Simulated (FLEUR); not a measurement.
# BaMnO₃: which moments are parallel?

BaMnO₃ (space group P6₃/mmc, No. 194). Collinear spins, PBE+U in FLEUR. Red arrows stand for moments up, blue ones for moments down; the arrows' direction in space is only a way to draw them. Other atoms are drawn small. Thin lines mark a cell that repeats in the calculation.

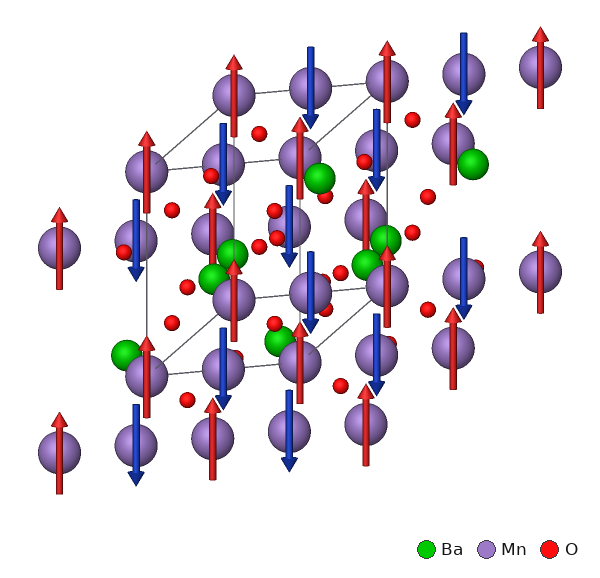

The Mn atoms carry 2.88 μB each, as FLEUR attributes them to the atoms. Counted once each, as many moments point up as down, so the order is antiferromagnetic; the picture shows some atoms more than once. Seen from any one Mn atom, both Mn at 2.41 Å are antiparallel; both Mn at 4.81 Å are parallel; all six Mn at 5.70 Å are parallel. One run doesn't tell whether another order has a lower energy.

Measured cost: 5.6 min on 4 MPI ranks of Intel Xeon Platinum 8488C (Sapphire Rapids), shared host (FLEUR, SCF, PBE+U, LAPW, spin-polarised, BaMnO3, 10 atoms, k-mesh 6×6×6).
